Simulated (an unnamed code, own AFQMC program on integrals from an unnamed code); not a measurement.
# CHB (singlet): quantum Monte Carlo beside coupled cluster at distance B1–C2 = 1.973 Å, 6-31G

Aim: compute CHB (singlet) with auxiliary-field quantum Monte Carlo on the same integrals as coupled cluster, and set the energies side by side.

Method: 6-31G, frozen cores; program: unnamed code, Gaussian basis, and an in-house AFQMC program on its integrals; all values are calculated.

Plan: Full CI; PBE (unrestricted); r2SCAN (unrestricted); PBE0 (unrestricted); B3LYP (unrestricted); CCSD(T) on RHF; wB97M-V (unrestricted); B2PLYP (unrestricted); Full CI; CCSDT(Q) on RHF; CCSDTQ on RHF; Phaseless AFQMC, CISD trial on RHF; Phaseless AFQMC, single-determinant trial on RHF; Phaseless AFQMC, single-determinant trial on RHF; UHF; CCSD(T) on UHF; Full CI in the symmetry of the determinant; CCSDT(Q) on UHF; CCSDTQ on UHF; Phaseless AFQMC, CISD trial on UHF; Phaseless AFQMC, single-determinant trial on UHF; Phaseless AFQMC, single-determinant trial on UHF.

27 further runs of the same task are left out: 4 for a known fault of the program, 5 that didn't finish, 18 set aside as unsound or not needed.

**1. The geometry**

The geometry derives from a PBE0/def2-TZVP stationary point (not a proven minimum). One bond is set to the value named and the two fragments are kept rigid.

3 atoms, charge 0, spin multiplicity 1.

Atoms are counted from 1 here; the program's logs count them from 0.

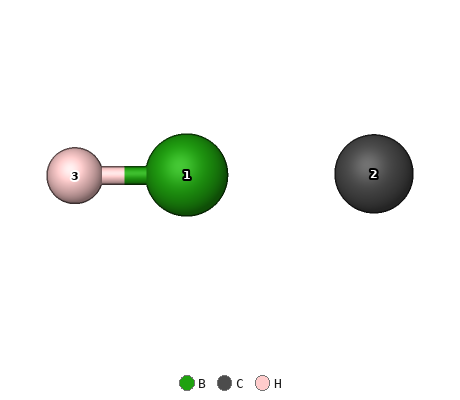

The geometry (boron green, carbon dark grey, hydrogen pink); atoms are numbered from 1 in the order of the file.

**2. Full CI**

in.yaml

```yaml
crystal:
  periodic: [false, false, false]
  atoms:
    - {symbol: B, position_ang: [0.000000, 0.000000, 0.265288]}
    - {symbol: C, position_ang: [0.000000, 0.000000, -1.707712]}
    - {symbol: H, position_ang: [0.000000, 0.000000, 1.442424]}
basis:
  gaussian: {orbitals: 6-31G}
correlation: {method: fci, electrons: outside_noble_gas}
```

Run with:

```bash
$ dft run in.yaml --threads 1 --pin off --events-out ev --progress --plain --max-ram 16896MiB --backend cuda --devices 0, --max-vram 18GiB
```

Log, shortened:

```text
Functional definition: HF
  name "HF"
  cite "Fock, Z. Phys. 61, 126 (1930) doi:10.1007/BF01340294"
  parent pbe
[...]
444 factors; integrals over basis functions are off by at most 8.6e-8 eV
[...]
mean field -1708.19328302 eV, -62.7749452961 hartree, gradient 1.9e-6 eV, S^2 0.000000; 7 other end points of the search recorded, 0 dependent functions left out; unrestricted orbitals would lower it
[...]
unrestricted determinant -1709.57995634 eV, -62.8259046005 hartree, S^2 1.1297
2 core orbitals not correlated: weight in the atoms' cores, before any rotation towards them, 1.000 or more for the frozen orbitals, at most 0.000 for the correlated occupied ones
reference -1708.19328302 eV, -62.7749452961 hartree; 4, 4 occupied and 14, 14 virtual orbitals, 444 factors
state -1713.20389656 eV, -62.9590819474 hartree
Total energy: -1713.20389656 eV, -62.9590819474 hartree
```

Run time: 17 s. Hardware: 1 × NVIDIA H100 80GB HBM3 with 1 thread of AMD EPYC 7R13 (Zen 3), shared host; peak host memory 1.5 GiB.

From the report: 2,341,648 determinants, symmetry A1.

**3. PBE (unrestricted)**

in.yaml, as its differences from that of step 2:

```diff
@@ -8,2 +8,4 @@
   gaussian: {orbitals: 6-31G}
-correlation: {method: fci, electrons: outside_noble_gas}
+magnetization: {spin_polarized: true, initial_magnetization: 0}
+hamiltonian: {xc: {name: PBE}}
+output: {orbitals: {seedname: orbitals}}
```

Run with:

```bash
$ dft run in.yaml --threads 1 --pin off --events-out ev --progress --plain --max-ram 5632MiB --backend cpu
```

Log, shortened:

```text
Functional definition: PBE
  name "PBE"
  cite "Perdew, Burke & Ernzerhof, Phys. Rev. Lett. 77, 3865 (1996) doi:10.1103/PhysRevLett.77.3865"
  parent pbe
[...]
285 factors; integrals over basis functions are off by at most 2.5e-4 eV
[...]
mean field -1717.94990934 eV, -63.1334946999 hartree, gradient 1.2e-5 eV, S^2 1.000000; 10 other end points of the search recorded, 0 dependent functions left out
reference -1717.94993204 eV, -63.1334955341 hartree; 6, 6 occupied and 14, 14 virtual orbitals, 285 factors
Total energy: -1717.94993204 eV, -63.1334955341 hartree
```

Wall time 1.4 s (1 thread of AMD EPYC 7R13 (Zen 3), shared host); peak memory 1.5 GiB.

From the report: ⟨S²⟩ of the determinant 1.000 (pure singlet: 0.00). The determinant is far from a pure spin state, so its energy mixes those of several spin states (harmless only where they are near-degenerate, as at dissociation).

**4. r2SCAN (unrestricted)**

in.yaml, as its differences from that of step 3:

```diff
@@ -9,3 +9,2 @@
 magnetization: {spin_polarized: true, initial_magnetization: 0}
-hamiltonian: {xc: {name: PBE}}
-output: {orbitals: {seedname: orbitals}}
+hamiltonian: {xc: {name: r2SCAN}}
```

The command is unchanged.

Log, shortened:

```text
Functional definition: r2SCAN
  name "r2SCAN"
  cite "Furness, Kaplan, Ning, Perdew & Sun, J. Phys. Chem. Lett. 11, 8208 (2020) doi:10.1021/acs.jpclett.0c02405"
  cite "Furness, Kaplan, Ning, Perdew & Sun, J. Phys. Chem. Lett. 11, 9248 (2020) doi:10.1021/acs.jpclett.0c03077"
  parent r2scan
[...]
285 factors; integrals over basis functions are off by at most 2.5e-4 eV
[...]
mean field -1719.27395549 eV, -63.1821524986 hartree, gradient 9.0e-6 eV, S^2 1.000000; 12 other end points of the search recorded, 0 dependent functions left out
reference -1719.27396114 eV, -63.1821527060 hartree; 6, 6 occupied and 14, 14 virtual orbitals, 285 factors
Total energy: -1719.27396114 eV, -63.1821527060 hartree
```

Run time: 2.5 s. Hardware: 1 thread of AMD EPYC 7R13 (Zen 3), shared host; peak memory 1.5 GiB.

From the report: ⟨S²⟩ of the determinant 1.000 (pure singlet: 0.00). The determinant is far from a pure spin state, so its energy mixes those of several spin states (harmless only where they are near-degenerate, as at dissociation).

**5. PBE0 (unrestricted)**

in.yaml, as its differences from that of step 4:

```diff
@@ -9,2 +9,3 @@
 magnetization: {spin_polarized: true, initial_magnetization: 0}
-hamiltonian: {xc: {name: r2SCAN}}
+hamiltonian: {xc: {name: PBE0}}
+output: {orbitals: {seedname: orbitals}}
```

The command is unchanged.

Log, shortened:

```text
Functional definition: PBE0
  name "PBE0"
  cite "Adamo & Barone, J. Chem. Phys. 110, 6158 (1999) doi:10.1063/1.478522"
  cite "Perdew, Burke & Ernzerhof, Phys. Rev. Lett. 77, 3865 (1996) doi:10.1103/PhysRevLett.77.3865"
  parent pbe
[...]
285 factors; integrals over basis functions are off by at most 2.5e-4 eV
[...]
mean field -1717.86230858 eV, -63.1302754314 hartree, gradient 7.6e-6 eV, S^2 1.000000; 11 other end points of the search recorded, 0 dependent functions left out
reference -1717.86232578 eV, -63.1302760635 hartree; 6, 6 occupied and 14, 14 virtual orbitals, 285 factors
Total energy: -1717.86232578 eV, -63.1302760635 hartree
```

Wall time 1.3 s (1 thread of AMD EPYC 7R13 (Zen 3), shared host); peak memory 1.5 GiB.

From the report: ⟨S²⟩ of the determinant 1.000 (pure singlet: 0.00). The determinant is far from a pure spin state, so its energy mixes those of several spin states (harmless only where they are near-degenerate, as at dissociation).

**6. B3LYP (unrestricted)**

in.yaml, as its differences from that of step 5:

```diff
@@ -9,3 +9,2 @@
 magnetization: {spin_polarized: true, initial_magnetization: 0}
-hamiltonian: {xc: {name: PBE0}}
-output: {orbitals: {seedname: orbitals}}
+hamiltonian: {xc: {name: B3LYP}}
```

The command is unchanged.

Log, shortened:

```text
Functional definition: B3LYP
  name "B3LYP"
  cite "Stephens, Devlin, Chabalowski & Frisch, J. Phys. Chem. 98, 11623 (1994) doi:10.1021/j100096a001"
  cite "Becke, Phys. Rev. A 38, 3098 (1988) doi:10.1103/PhysRevA.38.3098"
  cite "Lee, Yang & Parr, Phys. Rev. B 37, 785 (1988) doi:10.1103/PhysRevB.37.785"
  cite "Vosko, Wilk & Nusair, Can. J. Phys. 58, 1200 (1980) doi:10.1139/p80-159"
[...]
285 factors; integrals over basis functions are off by at most 2.5e-4 eV
[...]
mean field -1720.56539032 eV, -63.2296118532 hartree, gradient 2.2e-5 eV, S^2 1.000000; 7 other end points of the search recorded, 0 dependent functions left out
reference -1720.56556869 eV, -63.2296184082 hartree; 6, 6 occupied and 14, 14 virtual orbitals, 285 factors
Total energy: -1720.56556869 eV, -63.2296184082 hartree
```

Wall time 0.88 s (1 thread of AMD EPYC 7R13 (Zen 3), shared host); peak memory 1.5 GiB.

From the report: ⟨S²⟩ of the determinant 1.000 (pure singlet: 0.00). The determinant is far from a pure spin state, so its energy mixes those of several spin states (harmless only where they are near-degenerate, as at dissociation).

**7. CCSD(T) on RHF**

in.yaml, as its differences from that of step 6:

```diff
@@ -8,3 +8,3 @@
   gaussian: {orbitals: 6-31G}
-magnetization: {spin_polarized: true, initial_magnetization: 0}
-hamiltonian: {xc: {name: B3LYP}}
+magnetization: {spin_polarized: false}
+correlation: {method: ccsd_t, electrons: outside_noble_gas, hamiltonian_folder: ham}
```

Run with:

```bash
$ dft run in.yaml --threads 1 --pin off --events-out ev --progress --plain --max-ram 16896MiB --backend cuda --devices 0, --max-vram 18GiB
```

Log, shortened:

```text
Functional definition: HF
  name "HF"
  cite "Fock, Z. Phys. 61, 126 (1930) doi:10.1007/BF01340294"
  parent pbe
[...]
285 factors; integrals over basis functions are off by at most 2.5e-4 eV
[...]
mean field -1708.19326861 eV, -62.7749447665 hartree, gradient 1.9e-6 eV, S^2 0.000000; 7 other end points of the search recorded, 0 dependent functions left out; unrestricted orbitals would lower it
[...]
reference -1708.19326861 eV, -62.7749447665 hartree; 4, 4 occupied and 14, 14 virtual orbitals, 285 factors
second order -3.57791820 eV of doubles, -0.00000000 eV of singles
cycle   1  -4.62620060 eV  change    1.5e-4 eV  update   2.4e-3
[...]
cycle  10  -4.62631927 eV  change    2.0e-6 eV  update   8.6e-6
perturbative correction -0.27590376 eV, -0.0101392761 hartree
Total energy: -1713.09549164 eV, -62.9550981399 hartree
```

Run time: 9.5 s. Hardware: 1 × NVIDIA H100 80GB HBM3 with 1 thread of AMD EPYC 7R13 (Zen 3), shared host; peak host memory 1.5 GiB.

From the report: correlation -4.9022 eV; T1 0.071; largest double amplitude 0.28.

This run also writes the integrals to the folder ham.

**8. wB97M-V (unrestricted)**

in.yaml, as its differences from that of step 7:

```diff
@@ -8,3 +8,4 @@
   gaussian: {orbitals: 6-31G}
-magnetization: {spin_polarized: false}
-correlation: {method: ccsd_t, electrons: outside_noble_gas, hamiltonian_folder: ham}
+magnetization: {spin_polarized: true, initial_magnetization: 0}
+hamiltonian: {xc: {name: wB97M-V}}
+output: {orbitals: {seedname: orbitals}}
```

Run with:

```bash
$ dft run in.yaml --threads 1 --pin off --events-out ev --progress --plain --max-ram 5632MiB --backend cpu
```

Log, shortened:

```text
Functional definition: wB97M-V
  name "wB97M-V"
  cite "Mardirossian & Head-Gordon, J. Chem. Phys. 144, 214110 (2016) doi:10.1063/1.4952647"
  cite "Becke, J. Chem. Phys. 107, 8554 (1997) doi:10.1063/1.475007"
  cite "Vydrov & Van Voorhis, J. Chem. Phys. 133, 244103 (2010) doi:10.1063/1.3521275"
  # Of w^i u^j: cxij and so on, Table III.
[...]
  gx(w, u) = 1 - cx + cx01*u + cx10*w
[...]
285 factors; integrals over basis functions are off by at most 2.5e-4 eV
91 factors; integrals over basis functions are off by at most 9.1e-6 eV
[...]
mean field -1719.22653011 eV, -63.1804096478 hartree, gradient 1.9e-5 eV, S^2 1.000000; 8 other end points of the search recorded, 0 dependent functions left out
reference -1719.22655282 eV, -63.1804104826 hartree; 6, 6 occupied and 14, 14 virtual orbitals, 285 factors
Total energy: -1719.22655282 eV, -63.1804104826 hartree
```

It took 3.5 s on 1 thread of AMD EPYC 7R13 (Zen 3), shared host; peak memory 1.5 GiB.

From the report: ⟨S²⟩ of the determinant 1.000 (pure singlet: 0.00). The determinant is far from a pure spin state, so its energy mixes those of several spin states (harmless only where they are near-degenerate, as at dissociation).

**9. B2PLYP (unrestricted)**

in.yaml, as its differences from that of step 8:

```diff
@@ -9,3 +9,3 @@
 magnetization: {spin_polarized: true, initial_magnetization: 0}
-hamiltonian: {xc: {name: wB97M-V}}
-output: {orbitals: {seedname: orbitals}}
+hamiltonian: {xc: {name: B2PLYP}}
+correlation: {electrons: outside_noble_gas}
```

Same command.

Log, shortened:

```text
Functional definition: B2PLYP
  name "B2PLYP"
  cite "Grimme, J. Chem. Phys. 124, 034108 (2006) doi:10.1063/1.2148954"
  cite "Becke, Phys. Rev. A 38, 3098 (1988) doi:10.1103/PhysRevA.38.3098"
  cite "Lee, Yang & Parr, Phys. Rev. B 37, 785 (1988) doi:10.1103/PhysRevB.37.785"
[...]
285 factors; integrals over basis functions are off by at most 2.5e-4 eV
[...]
mean field -1716.59464955 eV, -63.0836898213 hartree, gradient 5.6e-6 eV, S^2 1.008768; 13 other end points of the search recorded, 0 dependent functions left out
2 core orbitals not correlated: weight in the atoms' cores, before any rotation towards them, 1.000 or more for the frozen orbitals, at most 0.000 for the correlated occupied ones
reference -1716.59476083 eV, -63.0836939108 hartree; 4, 4 occupied and 14, 14 virtual orbitals, 285 factors
second order -4.24215645 eV of doubles, -0.00000000 eV of singles
Total energy: -1717.74014307 eV, -63.1257859318 hartree
```

Run time: 1.3 s. Hardware: 1 thread of AMD EPYC 7R13 (Zen 3), shared host; peak memory 1.5 GiB.

From the report: ⟨S²⟩ of the determinant 1.009 (pure singlet: 0.00). The determinant is far from a pure spin state, so its energy mixes those of several spin states (harmless only where they are near-degenerate, as at dissociation).

**10. Full CI**

in.yaml

```yaml
hamiltonian:
  integrals:
    folder: ../ham
correlation: {method: fci}
```

Run with:

```bash
$ dft run in.yaml --threads 1 --pin off --events-out ev --progress --plain --max-ram 16896MiB --backend cuda --devices 0, --max-vram 18GiB
```

Log:

```text
Functional definition: HF
  name "HF"
  cite "Fock, Z. Phys. 61, 126 (1930) doi:10.1007/BF01340294"
  parent pbe
  exchange = exact_x
  correlation = 0
reference -1708.19326861 eV, -62.7749447665 hartree; 4, 4 occupied and 14, 14 virtual orbitals, 285 factors
state -1713.20387588 eV, -62.9590811872 hartree
Total energy: -1713.20387588 eV, -62.9590811872 hartree
```

Wall time 9.5 s (1 × NVIDIA H100 80GB HBM3 with 1 thread of AMD EPYC 7R13 (Zen 3), shared host); peak host memory 1.5 GiB.

From the report: 2,341,648 determinants.

**11. CCSDT(Q) on RHF**

in.yaml

```yaml
crystal:
  periodic: [false, false, false]
  atoms:
    - {symbol: B, position_ang: [0.000000, 0.000000, 0.265288]}
    - {symbol: C, position_ang: [0.000000, 0.000000, -1.707712]}
    - {symbol: H, position_ang: [0.000000, 0.000000, 1.442424]}
basis:
  gaussian: {orbitals: 6-31G}
magnetization: {spin_polarized: false}
correlation: {method: ccsdt_q, electrons: outside_noble_gas}
```

Launched as before.

Log, shortened:

```text
Functional definition: HF
  name "HF"
  cite "Fock, Z. Phys. 61, 126 (1930) doi:10.1007/BF01340294"
  parent pbe
[...]
444 factors; integrals over basis functions are off by at most 8.6e-8 eV
[...]
mean field -1708.19328302 eV, -62.7749452961 hartree, gradient 1.9e-6 eV, S^2 0.000000; 7 other end points of the search recorded, 0 dependent functions left out; unrestricted orbitals would lower it
[...]
reference -1708.19328302 eV, -62.7749452961 hartree; 4, 4 occupied and 14, 14 virtual orbitals, 444 factors
second order -3.57795049 eV of doubles, -0.00000000 eV of singles
cycle   1  -3.94867739 eV  change   -3.7e-1 eV  update   1.5e-1
[...]
cycle  32  -4.91113271 eV  change    1.3e-7 eV  update   2.3e-7
perturbative correction -0.05499303 eV, -0.0020209565 hartree
Total energy: -1713.15940876 eV, -62.9574470506 hartree
```

It took 5.5 s on 1 × NVIDIA H100 80GB HBM3 with 1 thread of AMD EPYC 7R13 (Zen 3), shared host; peak host memory 1.5 GiB.

From the report: correlation -4.9661 eV; T1 0.067; largest double amplitude 0.31.

**12. CCSDTQ on RHF**

in.yaml, as its differences from that of step 11:

```diff
@@ -9,2 +9,2 @@
 magnetization: {spin_polarized: false}
-correlation: {method: ccsdt_q, electrons: outside_noble_gas}
+correlation: {method: ccsdtq, electrons: outside_noble_gas}
```

Launched as before.

Log, shortened:

```text
Functional definition: HF
  name "HF"
  cite "Fock, Z. Phys. 61, 126 (1930) doi:10.1007/BF01340294"
  parent pbe
[...]
444 factors; integrals over basis functions are off by at most 8.6e-8 eV
[...]
mean field -1708.19328302 eV, -62.7749452961 hartree, gradient 1.9e-6 eV, S^2 0.000000; 7 other end points of the search recorded, 0 dependent functions left out; unrestricted orbitals would lower it
[...]
reference -1708.19328302 eV, -62.7749452961 hartree; 4, 4 occupied and 14, 14 virtual orbitals, 444 factors
second order -3.57795049 eV of doubles, -0.00000000 eV of singles
cycle   1  -3.94867662 eV  change   -3.7e-1 eV  update   1.5e-1
[...]
cycle  44  -4.99993462 eV  change   -5.2e-7 eV  update   3.0e-7
WARN: these amplitudes may be one of several solutions (largest doubles amplitude 0.81, level shift 0.00 eV)
Total energy: -1713.19321765 eV, -62.9586895045 hartree
```

Wall time 5.5 s (1 × NVIDIA H100 80GB HBM3 with 1 thread of AMD EPYC 7R13 (Zen 3), shared host); peak host memory 1.5 GiB.

From the report: correlation -4.9999 eV; T1 0.064; largest double amplitude 0.81. The report flags that the cluster equations may have other roots.

**13. Phaseless AFQMC, CISD trial on RHF**

It reads the integrals that the CCSD(T) run on this determinant wrote.

Run with:

```bash
$ afqmc ham --method phaseless --trial cisd --walkers 4000 --populations 20 --least-time 60 --time-step 0.005 --steps-per-block 50 --equilibration-blocks 40 --max-blocks 4000 --target-error 0.00034 --factor-cut 1e-05 --seed 8625 --release-times 0.24,0.51,0.99,1.62,2.4 --release-step 0.03 --release-every 3 --taylor-order 6
```

Log:

```text
orbitals 18  electrons 4 4  factors 104 of 285
reference energy -62.77494477 Eh
CCSD correlation -0.17001389 Eh in 15 cycles, weight of the determinant in the CISD state 0.7822
energy of the start -62.944949 Eh
 block  time / (1/Eh)  mean weight  energy / Eh
     1     0.250  1.0000  -62.943169
     2     0.500  1.0000  -62.943824
     3     0.750  1.0000  -62.944718
     4     1.000  1.0000  -62.946468
     5     1.250  0.9999  -62.947515
     6     1.500  0.9998  -62.948534
     7     1.750  1.0000  -62.950038
     8     2.000  1.0001  -62.950645
     9     2.250  1.0000  -62.951818
    10     2.500  0.9999  -62.953072
    11     2.750  1.0001  -62.953640
    13     3.250  0.9998  -62.954141
    15     3.750  1.0000  -62.955237
    17     4.250  0.9999  -62.954091
    19     4.750  0.9998  -62.953859
    21     5.250  0.9998  -62.953200
    23     5.750  1.0001  -62.952630
    25     6.250  1.0001  -62.954659
    27     6.750  1.0000  -62.954377
    29     7.250  0.9998  -62.953016
    31     7.750  1.0001  -62.954596
    33     8.250  1.0000  -62.954650
    35     8.750  1.0000  -62.953836
    37     9.250  0.9999  -62.954060
    39     9.750  1.0000  -62.953230
    41    10.250  1.0001  -62.955058
    43    10.750  1.0000  -62.954615
    45    11.250  1.0000  -62.954719
    47    11.750  1.0000  -62.954151
    49    12.250  1.0001  -62.953363
    51    12.750  0.9999  -62.953996
    53    13.250  1.0000  -62.954747
    55    13.750  1.0000  -62.953380
    57    14.250  0.9999  -62.954877
    59    14.750  0.9999  -62.952666
    61    15.250  1.0002  -62.953383
    63    15.750  1.0001  -62.952700
    65    16.250  0.9999  -62.953545
    67    16.750  1.0002  -62.953127
    69    17.250  1.0001  -62.953455
    71    17.750  0.9999  -62.952741
    73    18.250  0.9999  -62.952286
    75    18.750  0.9999  -62.951918
    77    19.250  0.9998  -62.952972
    79    19.750  1.0001  -62.953020
    81    20.250  1.0000  -62.952901
    83    20.750  1.0001  -62.953804
    85    21.250  1.0001  -62.951681
    87    21.750  0.9996  -62.952909
    89    22.250  0.9998  -62.952136
error from the spread of 20 populations
released: time / (1/Eh)  energy / Eh  error  mean overlap
  0.24  -62.953789  0.000230  0.9986
  0.51  -62.954479  0.000297  0.9943
  0.99  -62.955492  0.000214  0.9919
  1.62  -62.955646  0.000261  0.9909
  2.40  -62.956582  0.000240  0.9848
energy -62.953388 +/- 0.000243 Eh
```

Energy -1713.0489 ± 0.0066 eV. Caveats: constraint bias not in the error.

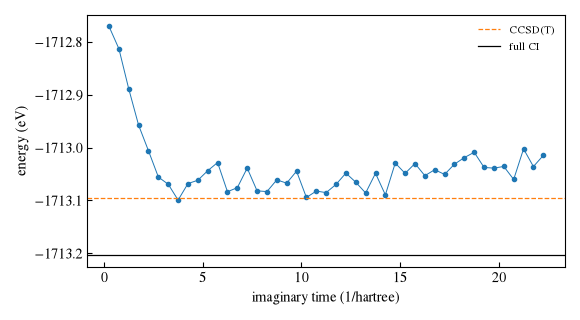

Block energies along the walk.

(Part 1 of 4 ends here.)
